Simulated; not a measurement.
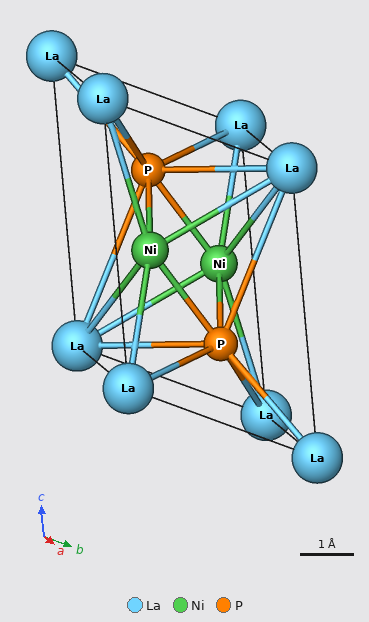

The structure as given in the input (ball-and-stick view of the cell of the calculation, seen slightly off an axis). An atom can appear more than once, as a periodic image.

Run report: LaNi₂P₂, single-point calculation

The run: single-point calculation of LaNi₂P₂ (5 atoms in the cell). Method and program: DFT LDA, scalar-relativistic, plane waves, PAW, spin-polarised.

The structure derives from an entry of the Crystallography Open Database. Figures and captions count atoms from 1; the log counts them from 0 in places.

The input
```yaml
crystal:
  lattice:
    - [4.007, 0.0, 0.0]
    - [0.0, 4.007, 0.0]
    - [-2.0035, -2.0035, 4.816]
  atoms:
    - { symbol: La, position: [0.0, 0.0, 0.0] }
    - { symbol: Ni, position: [0.25, 0.75, 0.5] }
    - { symbol: Ni, position: [0.75, 0.25, 0.5] }
    - { symbol: P, position: [0.376, 0.376, 0.752] }
    - { symbol: P, position: [0.624, 0.624, 0.248] }
magnetization:
  spin_polarized: true
basis:
  ecutwfc: 420
  fft_grid_basis: typed
kpoints:
  mp_grid: { grid: [10, 10, 10] }
hamiltonian:
  xc: lda
  pseudopotentials: { kind: paw }
scf:
  occupations: { method: gaussian, width: 0.05 }
output:
  forces: true
  stress: true
  eigenvalues: true
  bader: true
  write_density: true
  volumetric_format: npy
  populations: true
```

Run as:
```bash
dft run input.yaml --threads 2 --pin off --max-ram 4096MiB --backend cpu --events-out ev --progress --plain --runs-dir out
```

The program's output
```
La: projections on atomic orbitals take those of the free atom [Kr 4d10] 4f0 5s2 5p6 5d1 6s2, of charge +0.00 (hamiltonian.pseudopotentials.projection_atoms); the dataset's partial waves leave at most 1.9e-5 of an orbital's norm unspanned inside its sphere
band count auto-derived: 36 (N_el = 57.0; filled up to band 29; 35 by the electrons, moments and atoms)
Engine: dft, aarch64-unknown-linux-gnu
Pseudopotentials: kind: paw
Pseudopotential: La, paw, valence charge 11, recommended cutoff 420 eV (normal), La.paw
Pseudopotential: Ni, paw, valence charge 18, recommended cutoff 420 eV (normal), Ni.paw
Pseudopotential: P, paw, valence charge 5, recommended cutoff 420 eV (normal), P.paw
Functional definition: SPW92
  exchange = slater_x
  correlation = pw_c
Crystal: 5 atoms, lattice volume = 77.326 Å³
Basis set: ecut = 420 eV, 1493 PW (Γ)
Bands: 36, of which v1, the nominal top of the filled ones, is band 29 counted from 1 (28 counted from 0)
Symmetry: 16 space group operations
Space group: I4/mmm (ITA 139), of the structure as read, at distance tolerance 4.3e-5 Å
k-points: 102 of 1000
Non-local potential: La, projectors of the file, l = 0: 3, l = 1: 2, l = 2: 2, l = 3: 3
Non-local potential: Ni, projectors of the file, l = 0: 3, l = 1: 2, l = 2: 3, l = 3: 1
Non-local potential: P, projectors of the file, l = 0: 2, l = 1: 2, l = 2: 2
PAW form: soft (Blöchl's): semilocal exchange-correlation on the pseudo side does not see the compensation charge
PAW frozen core: La, regenerated for the run's functional, and the local potential with it (the file was generated under x = pbe(κ = 0.804, μ = 0.2195149727645171), c = pbe(β = 0.06672455060314922))
PAW frozen core: Ni, regenerated for the run's functional, and the local potential with it (the file was generated under x = pbe(κ = 0.804, μ = 0.2195149727645171), c = pbe(β = 0.06672455060314922))
PAW frozen core: P, regenerated for the run's functional, and the local potential with it (the file was generated under x = pbe(κ = 0.804, μ = 0.2195149727645171), c = pbe(β = 0.06672455060314922))
PAW one-centre angular grid: La, 590 points (default); XC on 64 Gauss nodes
PAW one-centre angular grid: Ni, 590 points (default); XC on 64 Gauss nodes
PAW one-centre angular grid: P, 110 points (default); XC on 64 Gauss nodes
Initial density: superposition of atomic densities (chi_scale 0.1, normalization cell, long waves kept (reshape's long-wave potential 0.00 eV rms))
Initial wavefunctions: pseudopotential atomic-orbital guess
Functional: x = slater, c = lda
SCF iter   1: F=—  HF=-19080.632943 eV  |F-HF|=—  |Δ(HF+E_count)|=         —  Δρ=1.86e-2 (↑1.86e-2 ↓1.86e-2)  dr2=1.89e0  dr2_m=0.00e0  M=0.000 μB ∫|m|=0.000 μB  β_m=0.30  ethr=3.10e-3  ⟨swp⟩=6.1  Hψ=14060  notcnv=0
preconditioner: auto → Kerker (q_TF=auto, 2.593 Å⁻¹)  [metal: Δε(μ)=0.009 eV  Ē_g=7.126 eV  σ=0.050 eV  W_gap=0.11  n_scr=30 (ndim 8)  ℏωp=26.4 eV  f_vac=0.000  D(μ)=1.16/eV (n_scr^D=2)]
spin=Collinear: Kerker preconditioning applied to the charge; magnetization (m = ρ↑ − ρ↓) channel mixes plain (no charge-response kernel on spin).
SCF iter   2: F=—  HF=-19075.700097 eV  |F-HF|=—  |Δ(HF+E_count)|=    4.93e0  Δρ=1.42e-1 (↑9.22e-2 ↓1.42e-1)  dr2=1.56e1  dr2_m=7.59e0  M=5.248 μB ∫|m|=5.248 μB  ethr=3.10e-3  ⟨swp⟩=2.2  Hψ=5004  notcnv=0  defer=261
Mixer restart at iter 2: flushing history
SCF iter   3: F=—  HF=-19079.486203 eV  |F-HF|=—  |Δ(HF+E_count)|=         —  Δρ=7.59e-2 (↑7.46e-2 ↓7.59e-2)  dr2=8.84e-1  dr2_m=3.91e0  M=0.812 μB ∫|m|=0.942 μB  β_m=0.30  ethr=3.10e-3  ⟨swp⟩=3.5  Hψ=13165  notcnv=0  defer=170
SCF iter   4: F=—  HF=-19079.754955 eV  |F-HF|=—  |Δ(HF+E_count)|=   2.69e-1  Δρ=6.57e-2 (↑5.34e-2 ↓6.57e-2)  dr2=5.59e-1  dr2_m=2.45e0  M=0.591 μB ∫|m|=0.705 μB  β_m=0.65  ethr=1.55e-3  ⟨swp⟩=2.4  Hψ=9986  notcnv=0  defer=419
SCF iter   5: F=—  HF=-19081.515985 eV  |F-HF|=—  |Δ(HF+E_count)|=    1.76e0  Δρ=8.78e-2 (↑8.78e-2 ↓8.14e-2)  dr2=1.69e1  dr2_m=1.05e-2  M=0.155 μB ∫|m|=0.263 μB  β_m=0.36  ethr=9.81e-4  ⟨swp⟩=5.0  Hψ=18315  notcnv=0  defer=435  recentre
SCF iter   6: F=—  HF=-19080.122245 eV  |F-HF|=—  |Δ(HF+E_count)|=    1.39e0  Δρ=1.26e-2 (↑9.28e-3 ↓1.26e-2)  dr2=1.76e-2  dr2_m=8.31e-2  M=0.105 μB ∫|m|=0.188 μB  β_m=0.59  ethr=9.81e-4  ⟨swp⟩=3.4  Hψ=17056  notcnv=0  defer=527
SCF iter   7: F=—  HF=-19080.126458 eV  |F-HF|=—  |Δ(HF+E_count)|=   4.21e-3  Δρ=5.18e-3 (↑5.18e-3 ↓2.25e-3)  dr2=5.32e-3  dr2_m=9.36e-3  M=0.031 μB ∫|m|=0.074 μB  β_m=0.76  ethr=3.09e-5  ⟨swp⟩=2.1  Hψ=12365  notcnv=0  defer=557
SCF iter   8: F=—  HF=-19080.128275 eV  |F-HF|=—  |Δ(HF+E_count)|=   1.82e-3  Δρ=1.43e-3 (↑1.43e-3 ↓1.21e-3)  dr2=4.54e-3  dr2_m=2.42e-5  M=-0.001 μB ∫|m|=0.006 μB  β_m=0.88  ethr=9.34e-6  ⟨swp⟩=2.1  Hψ=10453  notcnv=0  defer=557
Mixer restart at iter 8: flushing history
SCF iter   9: F=—  HF=-19080.127861 eV  |F-HF|=—  |Δ(HF+E_count)|=         —  Δρ=1.32e-4 (↑1.32e-4 ↓1.32e-4)  dr2=5.13e-5  dr2_m=0.00e0  M=0.000 μB ∫|m|=0.000 μB  β_m=0.88  ethr=7.96e-6  ⟨swp⟩=6.1  Hψ=9529  notcnv=0  defer=228
SCF iter  10: F=—  HF=-19080.127960 eV  |F-HF|=—  |Δ(HF+E_count)|=   9.95e-5  Δρ=7.11e-4 (↑7.11e-4 ↓7.11e-4)  dr2=1.12e-3  dr2_m=0.00e0  M=0.000 μB ∫|m|=0.000 μB  β_m=0.88  ethr=9.00e-8  ⟨swp⟩=2.4  Hψ=7695  notcnv=0  defer=239
SCF iter  11: F=—  HF=-19080.127846 eV  |F-HF|=—  |Δ(HF+E_count)|=   1.14e-4  Δρ=3.14e-5 (↑3.14e-5 ↓3.14e-5)  dr2=2.37e-6  dr2_m=0.00e0  M=0.000 μB ∫|m|=0.000 μB  β_m=0.94  ethr=9.00e-8  ⟨swp⟩=2.1  Hψ=6327  notcnv=0  defer=239
SCF iter  12: F=—  HF=-19080.127846 eV  |F-HF|=—  |Δ(HF+E_count)|=   5.18e-7  Δρ=2.93e-6 (↑2.93e-6 ↓2.93e-6)  dr2=3.67e-8  dr2_m=0.00e0  M=0.000 μB ∫|m|=0.000 μB  β_m=0.85  ethr=1.75e-10  ⟨swp⟩=9.7  Hψ=22145  notcnv=0
SCF iter  13: F=—  HF=-19080.127846 eV  |F-HF|=—  |Δ(HF+E_count)|=   2.78e-8  Δρ=9.42e-6 (↑9.42e-6 ↓9.42e-6)  dr2=2.33e-7  dr2_m=0.00e0  M=0.000 μB ∫|m|=0.000 μB  β_m=0.93  ethr=6.44e-11  ⟨swp⟩=5.1  Hψ=14919  notcnv=0
SCF iter  14: F=-19080.127846 eV  HF=-19080.127846 eV  |F-HF|=5.49e-10  |Δ(HF+E_count)|=   1.91e-8  Δρ=7.39e-7 (↑7.39e-7 ↓7.39e-7)  dr2=1.56e-9  dr2_m=0.00e0  M=0.000 μB ∫|m|=0.000 μB  ethr=6.44e-11  ⟨swp⟩=3.0  Hψ=11811  notcnv=0
SCF 1 converged in 14 iterations: F = -19080.127846 eV  dr2 = 1.56e-9
  greatest PAW one-centre occupation: 1.002 electrons in one spin orbital (limit 2), on the Ni atom at site 2 (counted from 0), in its partial waves of l = 1
```

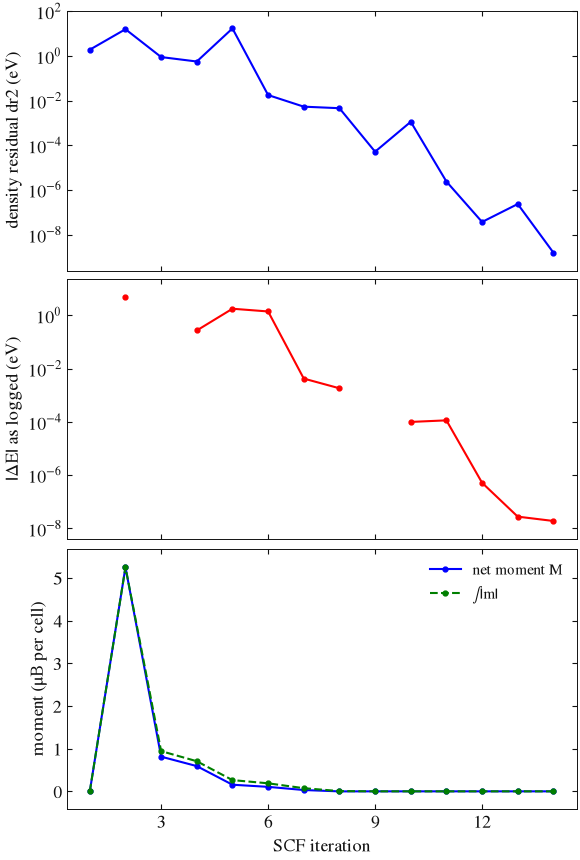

Convergence of the self-consistent field: density residual dr2, size of the energy change and magnetic moment against the SCF iteration. The residual falls unevenly and jumps up by a factor of two or more 4 times on the way down. The net moment starts and ends at 0.0 μB per cell, with excursions between 0.0 and 5.2 on the way, and ∫|m| falls to zero.

```
SCF converged after 14 iterations
Magnetization: 0.0000 μB (28.5000 up, 28.5000 down)
Absolute magnetization: 0.0000 μB (∫|ρ↑−ρ↓|)
Spin contamination: 0.0000 ħ² per cell (⟨S²⟩ above its minimum at these occupations)
Per-site moments (μB) at R_I (Å): [(0.0, 1.2683646845786762), (0.0, 0.9662467905728341), (0.0, 0.9662467905728341), (0.0, 0.9662467905728341), (0.0, 0.9662467905728341)]
Free energy (F): -19080.127846 eV
Harris-Foulkes:  -19080.127846 eV  (|F-HF|=5.49e-10)
Internal energy: -19080.125243 eV  (E = F + TS)
E sigma→0 (E₀):  -19080.126544 eV
Entropy (-TS):   -0.002603 eV (-0.521 meV/atom)
Fermi energy:    14.495938 eV
--- Per-component energies (eV) ---
  E_band       = -626.025699
  E_kinetic    = 910.587264
  E_local      = -9939.988640  (includes V_loc(G=0)·N_el)
  E_nonlocal   = 1453.272975
  E_hartree    = 4296.781826
  E_xc         = -434.134412
  E_vxc        = -493.789544  (∫ρ·V_xc dr)
  E_paw        = -9458.346927  (= ΣΔE_a)
  E_vpaw       = -1149.669388  (= ΣTr[D̂ρ^β])
  E_aug_tail   = 0.000882  (compensation charges beyond the density's cutoff)
  E_ewald      = -5909.723869
  E_core_change = 1.425660  (= ΣΔE_core)
  E_smearing   = -0.002603  (= −TS)
  E_closure    = 0.000000  (closes the sum)
  Σ components = -19080.127846   (vs F -19080.127846, Δ=0.00e0)
--- Forces (eV/Å), atoms counted from 1 ---
  atom   1  La     0.00000000     0.00000000     0.00000000
  atom   2  Ni    -0.00000000     0.00000000    -0.00000000
  atom   3  Ni    -0.00000000     0.00000000    -0.00000000
  atom   4  P      0.00000000     0.00000000    -0.99374309
  atom   5  P      0.00000000     0.00000000     0.99374309
  max |Σ_I F_I| component: 3.47e-18 eV/Å
--- Stress (GPa, compression-positive) ---
       -9.455293       0.000000       0.000000
        0.000000      -9.455293       0.000000
        0.000000       0.000000      -9.360483
  P = ⅓ Tr σ = -9.4237 GPa (-94.237 kbar)
--- Band table (eV; the first three rows and the last of 204) ---
  k-point 0 ↑: bands = ["-87.8839", "-87.8801", "-48.8113", "-48.8063", "-48.7017", "-48.7017", "-48.6756", "-48.6756", "-17.6128", "-1.5492", "-1.2954", "-1.2954", "1.3740", "4.9284", "7.3697", "10.5260", "10.5260", "10.9890", "10.9890", "11.5363", "11.8704", "12.5076", "12.5793", "12.9252", "12.9252", "13.0514", "13.3751", "13.7397", "14.4946", "14.4946", "16.2410", "17.0247", "17.1771", "17.2731", "17.2731", "17.4582"]
  k-point 1 ↑: bands = ["-87.8839", "-87.8801", "-48.8113", "-48.8062", "-48.7017", "-48.7017", "-48.6756", "-48.6756", "-17.6124", "-1.5802", "-1.2957", "-1.2957", "1.4481", "4.7548", "7.6232", "10.5170", "10.5170", "10.9669", "10.9669", "11.5404", "11.7621", "12.3049", "12.6206", "12.9625", "12.9625", "13.1024", "13.5629", "13.7397", "14.5946", "14.5946", "16.2522", "17.0279", "17.1533", "17.2722", "17.2722", "17.4388"]
  k-point 2 ↑: bands = ["-87.8839", "-87.8801", "-48.8113", "-48.8063", "-48.7017", "-48.7017", "-48.6756", "-48.6756", "-17.6114", "-1.6564", "-1.2963", "-1.2963", "1.6442", "4.3926", "8.1896", "10.4950", "10.4950", "10.9106", "10.9106", "11.5210", "11.5512", "11.9896", "12.7357", "13.0627", "13.0627", "13.1252", "13.7397", "13.9469", "14.8790", "14.8790", "16.2848", "17.0211", "17.0379", "17.2589", "17.2589", "17.3865"]
  k-point 101 ↓: bands = ["-87.8820", "-87.8820", "-48.8087", "-48.8087", "-48.7045", "-48.7045", "-48.6733", "-48.6733", "-17.5330", "-1.8147", "-1.8007", "-1.3885", "2.2259", "4.6129", "8.4969", "8.7133", "9.5852", "10.9497", "10.9723", "11.5657", "12.1338", "12.1379", "12.4128", "12.8069", "12.8138", "12.8980", "13.0529", "13.8822", "13.9001", "14.8986", "16.6888", "16.8153", "17.0606", "17.0647", "17.1978", "17.2805"]
--- Löwdin populations: 5 sites ---
  site symbol       q [e]    m [muB]
     0     La     11.1902     0.0000
     1     Ni     17.5027     0.0000
     2     Ni     17.5027     0.0000
     3      P      5.1250     0.0000
     4      P      5.1250     0.0000
  spilling = 0.009726 (of n_electrons = 57.000000)
--- Bader charges: 5 sites ---
  site symbol  charge [e]  shift [e]    m [muB]
     0     La      1.4149     0.0000     0.0000
     1     Ni     -0.0649     0.0055     0.0000
     2     Ni     -0.0649     0.0055     0.0000
     3      P     -0.6425     0.0055     0.0000
     4      P     -0.6425     0.0055     0.0000
  estimated error of the sums over rays = 7.9e-4 e
```

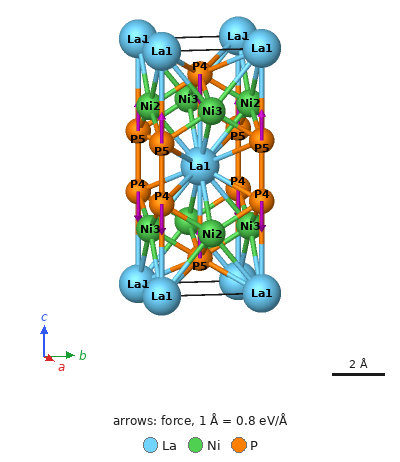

Forces on the atoms as pink arrows (ball-and-stick view of the cell 2 times as large as that of the calculation, set on its symmetry axes, seen slightly off an axis; atoms are numbered from 1 in the order of the input). The largest act on P4, P5 (0.99 eV/Å). The geometry is not a stationary point of this energy.

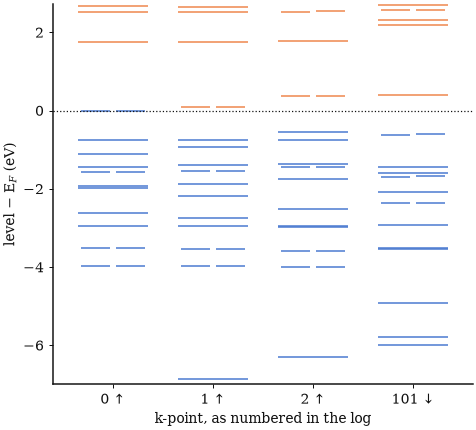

Kohn–Sham levels near the Fermi level (dotted) at the few k-points that the log prints; levels within 0.02 eV of each other stand side by side. The system is metallic on the full mesh.

Results in brief

- outcome: converged
- space group (tolerance 0.01 Å): I4/mmm (139)
- electrons treated: 57
- free energy: −19080.1278 eV
- Fermi energy: 14.496 eV
- gap on the k-point mesh: none (metallic)
- net moment of the cell: 0.00 μB
- integrated absolute moment: 0.00 μB
- pressure: −9.42 GPa
- largest force (length of the vector): 0.994 eV/Å
- hardware: 2 threads of Arm Neoverse N1, 98 GiB of memory available, shared host
- wall time: 72 s (CPU time 2.3 min)
- peak memory: 0.66 GiB

Notes

Warnings of the run: spin is on but no starting moments are given. The cell is under a tension of 9.4 GPa at this level, so it is not at its equilibrium volume.
